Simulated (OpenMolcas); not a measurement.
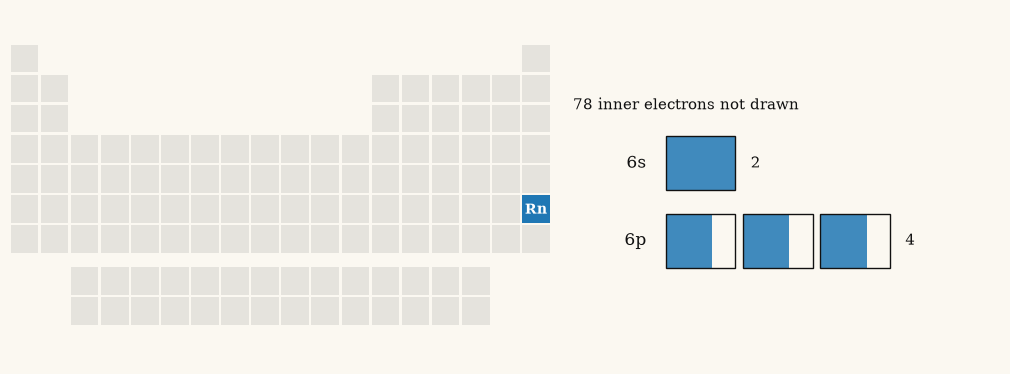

Fig. 1: Left, the place of radon in the periodic table; right, the outer shells of the leading configuration of the lowest level: a box for each of the 2l + 1 orbitals, shaded by the share of the shell that is filled, with the electron count at the right.

**Multiconfigurational calculation for Rn²⁺**

- system: Rn²⁺.
- method: state-averaged SS-CASPT2, IPEA shift 0.3, closed shells 4f 5s 5p 5d 6s correlated, active space 4 electrons in the shell 6p, basis ANO-RCC-VQZP, DKH3 scalar Hamiltonian, spin-orbit coupling by RASSI with atomic mean-field integrals (OpenMolcas)

## Input
```
&GATEWAY
Coord
1

Rn 0.0 0.0 0.0
Basis=ANO-RCC-VQZP
Group=XYZ
NoMove
AngMom=0.0 0.0 0.0
AMFI
&SEWARD
Relativistic=R03O02
&RASSCF
FileOrb=start.orb
Symmetry=1
Spin=3
nActEl=4 0 0
Inactive=21 19
Ras2=0 3
CIRoot=3 3 1
SDav=3
CIMx=300
Iter=120 100
PrWF=0.3
OrbListing=Nothing
MaxOrb=0
Atom
>>> COPY $Project.JobIph JOB001
&RASSCF
FileOrb=start.orb
Symmetry=1
Spin=1
nActEl=4 0 0
Inactive=21 19
Ras2=0 3
CIRoot=6 6 1
SDav=6
CIMx=300
Iter=120 100
PrWF=0.3
OrbListing=Nothing
MaxOrb=0
Atom
CIOnly
>>> COPY $Project.JobIph JOB002
&RASSI
NrOfJobIphs=2 3 6
1 2 3
1 2 3 4 5 6
IphNames
JOB001
JOB002
EJob
SpinOrbit
DIPRint=1.0
SOCoupling=1000.0
Subsets=2
MEES
Property=10
'ANGMOM' 1 'ANGMOM' 2 'ANGMOM' 3 'MLTPL  1' 1 'MLTPL  1' 2 'MLTPL  1' 3
'AMFI' 1 'AMFI' 2 'AMFI' 3 'MLTPL  2' 6
SOProperty=3
'ANGMOM' 1 'ANGMOM' 2 'ANGMOM' 3
>>> COPY JOB001 $Project.JobIph
&CASPT2
Multistate=3 1 2 3
Frozen=14 9
IPEA=0.3
MaxIter=60
WThr=0.0 0.3 0.05
PrWF=0.5
NoMix
>>> COPY JOB002 $Project.JobIph
&CASPT2
Multistate=6 1 2 3 4 5 6
Frozen=14 9
IPEA=0.3
MaxIter=60
WThr=0.0 0.3 0.05
PrWF=0.5
NoMix
```

The file start.orb holds starting orbitals from an earlier step. A driver script formed the levels outside the program, from RASSI's spin-orbit matrix and the CASPT2 energies (for multi-state variants, the effective Hamiltonian), averaged over the components of each term or state. The log and the time are those of the CASPT2 step.

Launched with:
```bash
OMP_NUM_THREADS=1 MOLCAS_MEM=2252 MOLCAS_PROJECT=a pymolcas a.inp > a.log  # once for each step of the input, in one work folder
```

## Log (extracts)
```
--- CASPT2 ---
Orbital specifications:
      -----------------------

      Symmetry species                           1   2
                                                ag  au
      Frozen orbitals                           14   9
      Inactive orbitals                          7  10
      Active orbitals                            0   3
      Secondary orbitals                        45  30
      Deleted orbitals                           0   0
      Number of basis functions                 66  52
Type of calculation                        MS-CASPT2
      Fock operator                              state-specific
      IPEA shift                                 0.30
      Real shift                                 0.00
      Imaginary shift                            0.00
      The input orbitals will be transformed to quasi-canonical
Reference energy:      -23565.4093425236
      E2 (Non-variational):      -0.9811964638
      E2 (Variational):          -0.9811964561
      Total energy:          -23566.3905389797
      Residual norm:              0.0000002033
      Reference weight:           0.89006
      Contributions to the CASPT2 correlation energy
      Active & Virtual Only:         -0.0441456090
      One Inactive Excited:          -0.1776716793
      Two Inactive Excited:          -0.7593791755
Reference energy:      -23565.4093425236
      E2 (Non-variational):      -0.9811964638
      E2 (Variational):          -0.9811964561
      Total energy:          -23566.3905389797
      Residual norm:              0.0000002033
      Reference weight:           0.89006
      Contributions to the CASPT2 correlation energy
      Active & Virtual Only:         -0.0441456090
      One Inactive Excited:          -0.1776716793
      Two Inactive Excited:          -0.7593791755
::    CASPT2 Root  1     Total energy: -23566.39053898
::    CASPT2 Root  2     Total energy: -23566.39053898
::    CASPT2 Root  3     Total energy: -23566.39053898
::    MS-CASPT2 Root  1     Total energy: -23566.39053898
::    MS-CASPT2 Root  2     Total energy: -23566.39053898
::    MS-CASPT2 Root  3     Total energy: -23566.39053898
--- CASPT2 ---
Orbital specifications:
      -----------------------

      Symmetry species                           1   2
                                                ag  au
      Frozen orbitals                           14   9
      Inactive orbitals                          7  10
      Active orbitals                            0   3
      Secondary orbitals                        45  30
      Deleted orbitals                           0   0
      Number of basis functions                 66  52
Type of calculation                        MS-CASPT2
      Fock operator                              state-specific
      IPEA shift                                 0.30
      Real shift                                 0.00
      Imaginary shift                            0.00
      The input orbitals will be transformed to quasi-canonical
Reference energy:      -23565.3566157697
      E2 (Non-variational):      -0.9935581462
      E2 (Variational):          -0.9935581353
      Total energy:          -23566.3501739051
      Residual norm:              0.0000002148
      Reference weight:           0.88426
      Contributions to the CASPT2 correlation energy
      Active & Virtual Only:         -0.0519437011
      One Inactive Excited:          -0.1813121662
      Two Inactive Excited:          -0.7603022789
Reference energy:      -23565.3566157697
      E2 (Non-variational):      -0.9944133830
      E2 (Variational):          -0.9944133764
      Total energy:          -23566.3510291462
      Residual norm:              0.0000002268
      Reference weight:           0.88375
      Contributions to the CASPT2 correlation energy
      Active & Virtual Only:         -0.0527344459
      One Inactive Excited:          -0.1814016902
      Two Inactive Excited:          -0.7602772469
::    CASPT2 Root  1     Total energy: -23566.35017391
::    CASPT2 Root  2     Total energy: -23566.35102915
::    CASPT2 Root  3     Total energy: -23566.35103093
::    CASPT2 Root  4     Total energy: -23566.35103394
::    CASPT2 Root  5     Total energy: -23566.35102857
::    CASPT2 Root  6     Total energy: -23566.28239236
::    MS-CASPT2 Root  1     Total energy: -23566.35113541
::    MS-CASPT2 Root  2     Total energy: -23566.35103947
::    MS-CASPT2 Root  3     Total energy: -23566.35102125
::    MS-CASPT2 Root  4     Total energy: -23566.35095219
::    MS-CASPT2 Root  5     Total energy: -23566.35029788
::    MS-CASPT2 Root  6     Total energy: -23566.28224266
```

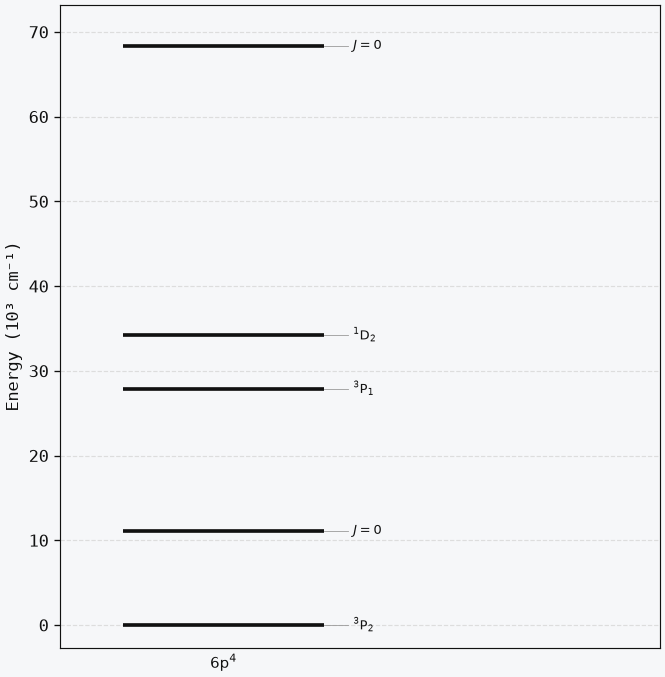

Fig. 2: Level diagram of Rn²⁺. The lowest level is 6p⁴ ³P₂. The first excited level, 6p⁴ J = 0 (even, mixed, level 2), lies at 11,100 cm⁻¹. All levels drawn have even parity, so no electric dipole line joins them. The leading LS term holds 72 % of a level on average, 77 % of the ground level. The ground level has g = 1.388. Spin-orbit coupling puts the ground level 17,800 cm⁻¹ below the lowest spin-free term.

```tsv
Configuration	Level	E (cm⁻¹)	Landé g
6p⁴	³P₂	0	1.388
6p⁴	J = 0 (even, mixed)	11,140	–
6p⁴	³P₁	27,900	1.501
6p⁴	¹D₂	34,200	1.113
6p⁴	J = 0 (even, mixed)	68,390	–
```

## Key numbers

```tsv
quantity	value
outcome	converged
lowest level	6p⁴ ³P₂
first excited level	6p⁴ J = 0 (even, mixed, level 2), 11,143 cm⁻¹
energy of the lowest spin-free term	−23566.39054 hartree
energy of the lowest spin-orbit level	−23566.47163 hartree
CASPT2 correlation energy	−0.9812 hartree
largest spread among components of a term	188.8 cm⁻¹
lowest reference weight	0.882
hardware	1 thread of Arm Neoverse V1, 24 GiB of memory available, shared host
wall time	7.6 s
```

## Notes

The components of ¹D, which symmetry makes degenerate, are split by 189 cm⁻¹ in CASPT2. This is an artefact; the levels of such states rest on averages and are uncertain by about as much. The run is of multi-state type; this report uses its single-state energies. Limits: spin-orbit splittings of 6p ions too small; only configurations of the active space are included.
